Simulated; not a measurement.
**Sb_N in AlN (F-43m), charge −1**

How does the lattice of AlN (F-43m) respond to Sb_N at charge −1, and which states lie at the filling edge? The model is a cell of 54 host atoms with 1 N taken out and 1 Sb put in.

Calculated with an electronic-structure code; plane-wave PAW DFT, r2SCAN; relaxation and single points of a defect supercell at fixed charge in a uniform background.

## Step 1: The structure

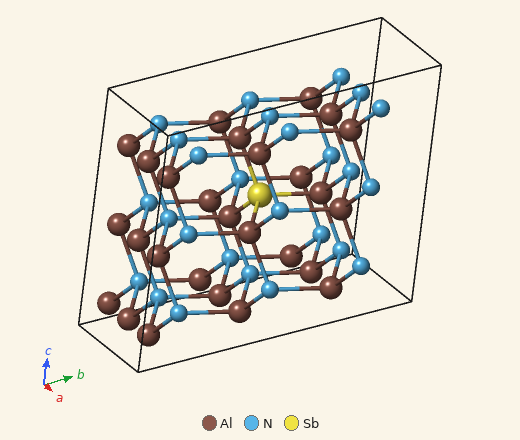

The starting structure, seen slightly off an axis (aluminium brown, nitrogen blue, antimony yellow).

The cell holds 54 atoms: 27 Al, 26 N and 1 Sb. Its edges and angles: a = 9.269 Å, b = 9.269 Å, c = 9.269 Å, α = 60.0°, β = 60.0°, γ = 60.0°. It derives from AlN (space group F-43m). Nearest the centre at fractional (0.417, 0.417, 0.417): Sb28 at 0.00 Å, Al29 at 1.89 Å, Al33 at 1.89 Å, Al45 at 1.89 Å, Al27 at 1.89 Å, N44 at 3.09 Å, N34 at 3.09 Å, N32 at 3.09 Å. The cell carries charge −1.

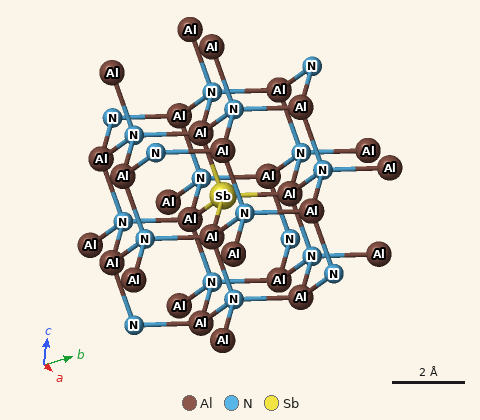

The atoms within 5 Å of the centre.

Structure file:

```xyz
54
Lattice="0.0000 6.5542 6.5542 6.5542 0.0000 6.5542 6.5542 6.5542 0.0000" Properties=species:S:1:pos:R:3 pbc="T T T"
Al    0.0000    0.0000    0.0000
N     1.0924    1.0924    1.0924
Al    2.1847    2.1847    0.0000
N     3.2771    3.2771    1.0924
Al    4.3695    4.3695    0.0000
N     5.4618    5.4618    1.0924
Al    2.1847    0.0000    2.1847
N     3.2771    1.0924    3.2771
Al    4.3695    2.1847    2.1847
N     5.4618    3.2771    3.2771
Al    6.5542    4.3695    2.1847
N     7.6466    5.4618    3.2771
Al    4.3695    0.0000    4.3695
N     5.4618    1.0924    5.4618
Al    6.5542    2.1847    4.3695
N     7.6466    3.2771    5.4618
Al    8.7389    4.3695    4.3695
N     9.8313    5.4618    5.4618
Al    0.0000    2.1847    2.1847
N     1.0924    3.2771    3.2771
Al    2.1847    4.3695    2.1847
N     3.2771    5.4618    3.2771
Al    4.3695    6.5542    2.1847
N     5.4618    7.6466    3.2771
Al    2.1847    2.1847    4.3695
N     3.2771    3.2771    5.4618
Al    4.3695    4.3695    4.3695
Sb    5.4618    5.4618    5.4618
Al    6.5542    6.5542    4.3695
N     7.6466    7.6466    5.4618
Al    4.3695    2.1847    6.5542
N     5.4618    3.2771    7.6466
Al    6.5542    4.3695    6.5542
N     7.6466    5.4618    7.6466
Al    8.7389    6.5542    6.5542
N     9.8313    7.6466    7.6466
Al    0.0000    4.3695    4.3695
N     1.0924    5.4618    5.4618
Al    2.1847    6.5542    4.3695
N     3.2771    7.6466    5.4618
Al    4.3695    8.7389    4.3695
N     5.4618    9.8313    5.4618
Al    2.1847    4.3695    6.5542
N     3.2771    5.4618    7.6466
Al    4.3695    6.5542    6.5542
N     5.4618    7.6466    7.6466
Al    6.5542    8.7389    6.5542
N     7.6466    9.8313    7.6466
Al    4.3695    4.3695    8.7389
N     5.4618    5.4618    9.8313
Al    6.5542    6.5542    8.7389
N     7.6466    7.6466    9.8313
Al    8.7389    8.7389    8.7389
N     9.8313    9.8313    9.8313
```

Known beforehand: the electronic dielectric constant, 4.64, and the static one, 8.51, computed on the host (DFPT, PBEsol, on the r2SCAN cell), and a cell off the functional's own equilibrium shifts the ionic part.

The cell's shortest repeat is 9.3 Å.

Spin is on, and the cell's moment is fixed at 1 μB.

## Step 2: Relaxing the atoms, r2SCAN

Each atom starts 0.05 Å or so off its site in a random direction: a symmetric start keeps its symmetry, and would miss off-centre moves and Jahn–Teller distortions. Forces are taken at one point at (¼, ¼, ¼). The cell holds 1 electron more than the neutral one, with a uniform background that keeps it neutral on the whole. The electron count is odd, so at least one spin is unpaired; this run locks the moment at 1 μB.

File qm1_M1.relax/input.yaml:

```yaml
crystal:
  lattice:
    - [0.0, 6.55418986, 6.55418986]
    - [6.55418986, 0.0, 6.55418986]
    - [6.55418986, 6.55418986, 0.0]
  atoms:
    - { symbol: Al, position: [0.0, 0.0, 0.0] }
    - { symbol: "N", position: [0.08333333, 0.08333333, 0.08333333] }
    - { symbol: Al, position: [0.0, 0.0, 0.33333333] }
    - { symbol: "N", position: [0.08333333, 0.08333333, 0.41666667] }
    - { symbol: Al, position: [0.0, 0.0, 0.66666667] }
    - { symbol: "N", position: [0.08333333, 0.08333333, 0.75] }
    - { symbol: Al, position: [0.0, 0.33333333, 0.0] }
    - { symbol: "N", position: [0.08333333, 0.41666667, 0.08333333] }
    - { symbol: Al, position: [0.0, 0.33333333, 0.33333333] }
    - { symbol: "N", position: [0.08333333, 0.41666667, 0.41666667] }
    - { symbol: Al, position: [0.0, 0.33333333, 0.66666667] }
    - { symbol: "N", position: [0.08333333, 0.41666667, 0.75] }
    - { symbol: Al, position: [0.0, 0.66666667, 0.0] }
    - { symbol: "N", position: [0.08333333, 0.75, 0.08333333] }
    - { symbol: Al, position: [0.0, 0.66666667, 0.33333333] }
    - { symbol: "N", position: [0.08333333, 0.75, 0.41666667] }
    - { symbol: Al, position: [0.0, 0.66666667, 0.66666667] }
    - { symbol: "N", position: [0.08333333, 0.75, 0.75] }
    - { symbol: Al, position: [0.33333333, 0.0, 0.0] }
    - { symbol: "N", position: [0.41666667, 0.08333333, 0.08333333] }
    - { symbol: Al, position: [0.33333333, 0.0, 0.33333333] }
    - { symbol: "N", position: [0.41666667, 0.08333333, 0.41666667] }
    - { symbol: Al, position: [0.33333333, 0.0, 0.66666667] }
    - { symbol: "N", position: [0.41666667, 0.08333333, 0.75] }
    - { symbol: Al, position: [0.33333333, 0.33333333, 0.0] }
    - { symbol: "N", position: [0.41666667, 0.41666667, 0.08333333] }
    - { symbol: Al, position: [0.33333333, 0.33333333, 0.33333333] }
    - { symbol: Sb, position: [0.41666667, 0.41666667, 0.41666667] }
    - { symbol: Al, position: [0.33333333, 0.33333333, 0.66666667] }
    - { symbol: "N", position: [0.41666667, 0.41666667, 0.75] }
    - { symbol: Al, position: [0.33333333, 0.66666667, 0.0] }
    - { symbol: "N", position: [0.41666667, 0.75, 0.08333333] }
    - { symbol: Al, position: [0.33333333, 0.66666667, 0.33333333] }
    - { symbol: "N", position: [0.41666667, 0.75, 0.41666667] }
    - { symbol: Al, position: [0.33333333, 0.66666667, 0.66666667] }
    - { symbol: "N", position: [0.41666667, 0.75, 0.75] }
    - { symbol: Al, position: [0.66666667, 0.0, 0.0] }
    - { symbol: "N", position: [0.75, 0.08333333, 0.08333333] }
    - { symbol: Al, position: [0.66666667, 0.0, 0.33333333] }
    - { symbol: "N", position: [0.75, 0.08333333, 0.41666667] }
    - { symbol: Al, position: [0.66666667, 0.0, 0.66666667] }
    - { symbol: "N", position: [0.75, 0.08333333, 0.75] }
    - { symbol: Al, position: [0.66666667, 0.33333333, 0.0] }
    - { symbol: "N", position: [0.75, 0.41666667, 0.08333333] }
    - { symbol: Al, position: [0.66666667, 0.33333333, 0.33333333] }
    - { symbol: "N", position: [0.75, 0.41666667, 0.41666667] }
    - { symbol: Al, position: [0.66666667, 0.33333333, 0.66666667] }
    - { symbol: "N", position: [0.75, 0.41666667, 0.75] }
    - { symbol: Al, position: [0.66666667, 0.66666667, 0.0] }
    - { symbol: "N", position: [0.75, 0.75, 0.08333333] }
    - { symbol: Al, position: [0.66666667, 0.66666667, 0.33333333] }
    - { symbol: "N", position: [0.75, 0.75, 0.41666667] }
    - { symbol: Al, position: [0.66666667, 0.66666667, 0.66666667] }
    - { symbol: "N", position: [0.75, 0.75, 0.75] }
  host:
    repeats: [3, 3, 3]
    atoms:
      - { symbol: Al, position: [0.0, 0.0, 0.0] }
      - { symbol: "N", position: [0.25, 0.25, 0.25] }
total_charge: -1
basis:
  ecutwfc: 500
  xc_grid: 2
hamiltonian:
  xc: r2scan
  pseudopotentials: { kind: paw, paw: { folder: soft_1 } }
kpoints:
  mp_grid: { grid: [1, 1, 1], shift: [0.25, 0.25, 0.25] }
magnetization:
  spin_polarized: true
  initial_magnetization: 1
  spin_locking: { lock_magnetization: hard }
scf:
  occupations: { method: fixed }
  max_iter: 80
output:
  forces: true
  charged_corrections:
    epsilon: 4.64
    static_epsilon: 8.51
    defect_position: [0.416667, 0.416667, 0.416667]
relax:
  f_tol: 0.02
  max_steps: 80
  random_displacement: { amplitude: 0.05, seed: 4595 }
checkpoint:
  write: "../qm1_M1.relax.run"
  compress: false
  write_wavefunctions: true
  write_every: 100000
```

Started as:

```console
dft run input.yaml --threads 4 --pin off --max-ram 7536MiB --backend cpu --events-out ev --progress --plain --runs-dir out
```

Numbers of over 12 decimals in the logs are rounded to 6 here.

The log of the run:

```text
[... repeated set-up lines and file paths are left out, and long positions are rounded to six places ...]
Warning: This run holds its total moment fixed (magnetization.spin_locking.lock_magnetization: hard) and mixes its density by anderson or broyden (scf.mixing.algorithm, typed or taken by auto). [...]
Engine: dft, aarch64-unknown-linux-gnu
Pseudopotentials: kind: paw
Pseudopotential: Al, paw, valence charge 3, recommended cutoff 500 eV (meta_gga), soft_1/Al.paw
Pseudopotential: N, paw, valence charge 5, recommended cutoff 500 eV (meta_gga), soft_1/N.paw
Pseudopotential: Sb, paw, valence charge 15, recommended cutoff 500 eV (meta_gga), soft_1/Sb.paw
Functional definition: r2SCAN
  parameter k0 = 0.174
  parameter k1 = 0.065
  parameter a1 = 4.9479
  exchange = r2scan_x(k0 = k0, k1 = k1, a1 = a1)
  correlation = r2scan_c
Crystal: 54 atoms, lattice volume = 563.102 Å³
Basis set: ecut = 500 eV, 14331 PW (Γ), exchange–correlation on 144×144×144 points (8 copies of the dense FFT grid, shifted against one another)
Bands: 168, of which v1, the nominal top of the filled ones, is band 114 counted from 1 (113 counted from 0)
Symmetry: 1 space group operations
k-points: 1
Non-local potential: Al, projectors of the file, l = 0: 2, l = 1: 2, l = 2: 1
Non-local potential: N, projectors of the file, l = 0: 2, l = 1: 2, l = 2: 1
Non-local potential: Sb, projectors of the file, l = 0: 2, l = 1: 2, l = 2: 2, l = 3: 1
PAW form: soft (Blöchl's): semilocal exchange-correlation on the pseudo side does not see the compensation charge
PAW frozen core: Al, regenerated for the run's functional (the file was generated under x = pbe(κ = 0.804, μ = 0.219515), c = pbe(β = 0.066725))
PAW frozen core: N, regenerated for the run's functional (the file was generated under x = pbe(κ = 0.804, μ = 0.219515), c = pbe(β = 0.066725))
PAW frozen core: Sb, regenerated for the run's functional (the file was generated under x = pbe(κ = 0.804, μ = 0.219515), c = pbe(β = 0.066725))
PAW one-centre angular grid: Al, 302 points (default); XC on 160 Gauss nodes
PAW one-centre angular grid: N, 302 points (default); XC on 160 Gauss nodes
PAW one-centre angular grid: Sb, 590 points (default); XC on 160 Gauss nodes
Initial density: superposition of atomic densities (chi_scale 0.1, normalization cell, long waves kept (reshape's long-wave potential 0.29 eV rms))
Starting moments: Σ|m| = 1 μB on 54 of 54 sites
Initial wavefunctions: pseudopotential atomic-orbital guess
Functional: x = r2scan, c = r2scan; τ floored in thin density (d = 2e-4 eV/Å³)
SCF iter   1: F=—  HF=-31165.345339 eV  |F-HF|=—  |Δ(HF+E_count)|=         —  Δρ=6.42e-2 (↑6.32e-2 ↓6.42e-2)  dr2=1.15e2  dr2_τ=3.45e0  dr2_m=3.48e-2  M=1.000 μB ∫|m|=1.003 μB  β_m=1.20  ethr=3.10e-3  ⟨swp⟩=5.0  Hψ=1098  notcnv=0  defer=104
preconditioner: auto → Resta (q_TF=auto, 2.345 Å⁻¹)  ε∞=3.3  [insulator: Δε(μ)=0.191 eV  Ē_g=15.149 eV  n_scr=112 (ndim 8)  ℏωp=23.1 eV  f_vac=0.000  ε∞_Penn≈3.3]
spin=Collinear: Resta preconditioning applied to the charge; magnetization (m = ρ↑ − ρ↓) channel mixes plain (no charge-response kernel on spin).
SCF iter   2: F=—  HF=-31144.549118 eV  |F-HF|=—  |Δ(HF+E_count)|=    2.08e1  Δρ=3.42e-2 (↑3.41e-2 ↓3.42e-2)  dr2=3.37e1  dr2_τ=2.49e-1  dr2_m=1.66e-3  M=1.000 μB ∫|m|=1.119 μB  β_m=1.20  ethr=3.10e-3  ⟨swp⟩=3.0  Hψ=582  notcnv=0  defer=105  κ⁻¹=1.0e0(r=1)
SCF iter   3: F=—  HF=-31140.899069 eV  |F-HF|=—  |Δ(HF+E_count)|=    3.65e0  Δρ=1.75e-2 (↑1.75e-2 ↓1.74e-2)  dr2=4.71e0  dr2_τ=4.45e-2  dr2_m=1.33e-3  M=1.000 μB ∫|m|=1.209 μB  β_m=1.20  ethr=3.10e-3  ⟨swp⟩=3.5  Hψ=523  notcnv=0  defer=105  κ⁻¹=6.7e-2(r=2)
SCF iter   4: F=—  HF=-31141.280035 eV  |F-HF|=—  |Δ(HF+E_count)|=   3.81e-1  Δρ=1.13e-2 (↑1.12e-2 ↓1.13e-2)  dr2=1.51e0  dr2_τ=2.07e-2  dr2_m=3.84e-4  M=1.000 μB ∫|m|=1.188 μB  β_m=1.20  ethr=2.07e-3  ⟨swp⟩=2.0  Hψ=305  notcnv=0  defer=103  κ⁻¹=8.2e-3(r=3)
SCF iter   5: F=—  HF=-31141.383758 eV  |F-HF|=—  |Δ(HF+E_count)|=   1.04e-1  Δρ=1.55e-3 (↑1.55e-3 ↓1.55e-3)  dr2=6.55e-2  dr2_τ=6.31e-4  dr2_m=2.72e-4  M=1.000 μB ∫|m|=1.153 μB  β_m=1.20  ethr=6.64e-4  ⟨swp⟩=3.0  Hψ=392  notcnv=0  defer=105  κ⁻¹=1.3e-4(r=4)
SCF iter   6: F=—  HF=-31141.388481 eV  |F-HF|=—  |Δ(HF+E_count)|=   4.72e-3  Δρ=6.79e-4 (↑6.79e-4 ↓6.47e-4)  dr2=6.99e-3  dr2_τ=1.23e-4  dr2_m=2.74e-4  M=1.000 μB ∫|m|=1.163 μB  β_m=1.20  ethr=2.88e-5  ⟨swp⟩=3.0  Hψ=469  notcnv=0  defer=105  κ⁻¹=7.3e-5(r=5)
SCF iter   7: F=—  HF=-31141.391645 eV  |F-HF|=—  |Δ(HF+E_count)|=   3.16e-3  Δρ=3.84e-4 (↑3.84e-4 ↓3.65e-4)  dr2=1.99e-3  dr2_τ=2.28e-5  dr2_m=2.13e-5  M=1.000 μB ∫|m|=1.160 μB  β_m=1.20  ethr=3.08e-6  ⟨swp⟩=2.0  Hψ=457  notcnv=0  defer=105  κ⁻¹=1.0e-5(r=6)
SCF iter   8: F=—  HF=-31141.392261 eV  |F-HF|=—  |Δ(HF+E_count)|=   6.16e-4  Δρ=2.34e-4 (↑2.32e-4 ↓2.34e-4)  dr2=8.05e-4  dr2_τ=9.50e-6  dr2_m=6.87e-6  M=1.000 μB ∫|m|=1.156 μB  β_m=1.20  ethr=8.79e-7  ⟨swp⟩=2.0  Hψ=408  notcnv=0  defer=105  κ⁻¹=4.4e-6(r=7)
SCF iter   9: F=—  HF=-31141.392517 eV  |F-HF|=—  |Δ(HF+E_count)|=   2.56e-4  Δρ=8.64e-5 (↑7.35e-5 ↓8.64e-5)  dr2=1.51e-4  dr2_τ=1.03e-6  dr2_m=1.50e-6  M=1.000 μB ∫|m|=1.155 μB  β_m=1.20  ethr=3.54e-7  ⟨swp⟩=2.0  Hψ=408  notcnv=0  defer=105  κ⁻¹=1.3e-6(r=8)
[...]
relax step  10: F+E_penalty+E_count = -31157.61870639 eV  Δ(F+E_penalty+E_count) = -5.538e-4 eV  max|allowed force component| = 2.031e-2 eV/Å  Δτ_max = 0.0045 Å  (6 SCF iters, dr2 threshold 7.18e-7 eV, accepted)
[...]
relax step  11: F+E_penalty+E_count = -31157.61876804 eV  Δ(F+E_penalty+E_count) = -6.165e-5 eV  max|allowed force component| = 5.048e-3 eV/Å  Δτ_max = 0.0018 Å  (6 SCF iters, accepted)
NSCF: frozen V_eff on 1 k-points
the band table was solved once a step of the walk had ended and its energy, with any forces and stress, was formed, with the checks that follow a solve (1869 applications of the Hamiltonian). They found nothing against the state; [...]
iter 1 solved again at ethr=5.29e-12 eV; its pass at ethr=3.10e-3 eV (dr2=1.20e-8 eV) is discarded
SCF iter   1: F=—  HF=-31157.618768 eV  |F-HF|=—  |Δ(HF+E_count)|=         —  Δρ=9.15e-7 (↑9.02e-7 ↓9.15e-7)  dr2=1.20e-8  dr2_τ=1.32e-10  dr2_m=2.09e-10  M=1.000 μB ∫|m|=1.105 μB  β_m=1.20  ethr=5.29e-12  ⟨swp⟩=1.0  Hψ=940  notcnv=0
SCF iter   2: F=-31157.618768 eV  HF=-31157.618768 eV  |F-HF|=2.86e-9  |Δ(HF+E_count)|=   2.67e-9  Δρ=6.37e-7 (↑6.37e-7 ↓6.36e-7)  dr2=6.06e-9  dr2_τ=5.43e-11  dr2_m=6.41e-12  M=1.000 μB ∫|m|=1.105 μB  ethr=5.29e-12  ⟨swp⟩=2.0  Hψ=571  notcnv=0
SCF 12 converged in 2 iterations: F = -31157.618768 eV  dr2 = 6.06e-9
NSCF: frozen V_eff on 1 k-points
the band table was solved once a step of the walk had ended and its energy, with any forces and stress, was formed, with the checks that follow a solve (1285 applications of the Hamiltonian). They found nothing against the state; [...]
SCF converged after 2 iterations
Stability not checked: this state was not tested for a lower state beside it, because the mixer in use, unlike msr1, does not test its closes by its own steps (another_mixer; see scf.mixing.algorithm and scf.lower_state_search)
Magnetization: 1.0000 μB (114.0000 up, 113.0000 down)
Absolute magnetization: 1.1103 μB (∫|ρ↑−ρ↓|, with the PAW one-centre terms)
Spin contamination: 0.0042 ħ² per cell (⟨S²⟩ above its minimum at these occupations)
Per-site moments (μB) at R_I (Å): [(8.707595893498258e-5, 0.780114), (0.00161914, 0.781920), (0.00134416, 0.749213), [... 51 left out ...]
Free energy (F): -31157.618768 eV
Harris-Foulkes:  -31157.618768 eV  (|F-HF|=2.86e-9)
Internal energy: -31157.618768 eV  (E = F + TS)
E sigma→0 (E₀):  -31157.618768 eV
Fermi energy:    10.475849 (↑ 10.475849, ↓ 9.248448) eV
--- Per-component energies (eV) ---
  E_band       = 261.524267
  E_kinetic    = 4359.851887
  E_local      = -7153.480794  (includes V_loc(G=0)·N_el)
  E_nonlocal   = 1546.661648
  E_hartree    = 2795.618052
  E_xc         = -2654.097577
  E_vxc        = -3224.997532  (∫ρ·V_xc dr)
  E_paw        = -20783.162317  (= ΣΔE_a)
  E_vpaw       = -1029.178371  (= ΣTr[D̂ρ^β])
  E_aug_tail   = -0.000050  (compensation charges beyond the density's cutoff)
  E_vtau       = 171.431088  (kinetic-family band-sum trace: ∫τ·v_τ [+ j·A + Jᵃ·Aᵃ] dr)
  E_ewald      = -9267.124071
  E_core_change = -1.885547  (= ΣΔE_core)
  E_smearing   = -0.000000  (= −TS)
  E_closure    = 0.000000  (closes the sum)
  E_deformation_potential = -17.808552  (in the stress; not in F)
  Σ components = -31157.618768   (vs F -31157.618768, Δ=0.00e0)
--- Forces (eV/Å), atoms counted from 1 ---
  atom   1  Al    -0.00017510    -0.00003957    -0.00041563
  atom   2  N     -0.00006709     0.00024943     0.00010516
  [... 13 atoms left out ...]
  atom  16  N      0.00156985    -0.00059789     0.00002860
  [... 10 atoms left out ...]
  atom  27  Al    -0.00295115    -0.00003327    -0.00202614
  atom  28  Sb    -0.00008746     0.00323348     0.00541155
  atom  29  Al    -0.00116814     0.00173380     0.00237649
  atom  30  N     -0.00068990     0.00055842     0.00028711
  [... 1 atom left out ...]
  atom  32  N     -0.00056721    -0.00125874     0.00241509
  atom  33  Al    -0.00040260     0.00414212    -0.00032635
  atom  34  N     -0.00018251     0.00091131     0.00063091
  [... 10 atoms left out ...]
  atom  45  Al     0.00210214     0.00153943    -0.00067265
  atom  46  N     -0.00045644     0.00096554     0.00018874
  [... 8 atoms left out ...]
  max |Σ_I F_I| component: 1.95e-2 eV/Å
--- Charged-cell corrections in eV (Makov–Payne, q = -1.000 e, ε = 8.510) ---
  F (periodic)     = -31157.618768  (uncorrected; the corrections below are reported, never added to it)
  E_corr1          = +0.295917  (monopole, q²α_M/2εL)
  F Makov-Payne    = -31157.322851  (F + E_corr1; no measured alignment; for a localised charge, not one spread in a band: unchecked)
  no potential alignment in this run, which stands beside a crystal: run the host's input off dft write-host-input, and read the two finished runs by dft place-levels (neither reads a slab, a wire or a sheet, whose cell leaves a vacuum)
--- Band table (eV) ---
  k-point 0 ↑: bands = ["-18.1903", "-18.1902", "-18.1844", "-18.1131", [... 160 left out ...] "18.8889", "18.9342", "18.9346", "19.2695"]
  k-point 0 ↓: bands = ["-18.1901", "-18.1901", "-18.1838", "-18.1131", [... 160 left out ...] "18.9113", "19.0191", "19.0196", "19.3107"]
--- Relaxed structure (11 steps of the walk, 10 accepted, 0 SCFs on fresh bases) ---
  F+E_penalty+E_count = -31157.61876804 eV   max|allowed force component| = 5.048e-3 eV/Å
  atoms:
    - { symbol: Al, position: [0.001429, -0.000934, -0.000666] }
    - { symbol: N, position: [0.085362, 0.083014, 0.083292] }
    [... 13 atoms left out ...]
    - { symbol: N, position: [0.076273, 0.758452, 0.416371] }
    [... 10 atoms left out ...]
    - { symbol: Al, position: [0.311601, 0.309327, 0.309604] }
    - { symbol: Sb, position: [0.414449, 0.412234, 0.412599] }
    - { symbol: Al, position: [0.319151, 0.316872, 0.717304] }
    - { symbol: N, position: [0.417928, 0.415643, 0.762217] }
    [... 1 atom left out ...]
    - { symbol: N, position: [0.418430, 0.758410, 0.074269] }
    - { symbol: Al, position: [0.319180, 0.716959, 0.317162] }
    - { symbol: N, position: [0.417941, 0.761902, 0.415922] }
    [... 10 atoms left out ...]
    - { symbol: Al, position: [0.719186, 0.316914, 0.317183] }
    - { symbol: N, position: [0.764134, 0.415676, 0.415940] }
    [... 8 atoms left out ...]
```

The job ended after 3.3 min (4 threads of Arm Neoverse V2, shared host; peak memory 1.9 GiB; 13 min of CPU time).

(Continued in part 2 of 2.)

[Logs are printed without paths, hosts, clocks, repeated set-up lines and the standing remarks that a program may print on its own settings, such as how far it seeks lower states.]

[Hosts, paths, dates, database ids (printed as entryN), source tags and the programs' standing remarks are cut or masked in the printed files.]

[A defect's name tells the site on which it was built; relaxed atoms can leave that site.]

[For some hosts the program warned that the k-mesh of the response run may be too coarse for force constants and the static dielectric constant; such warnings are not shown here.]
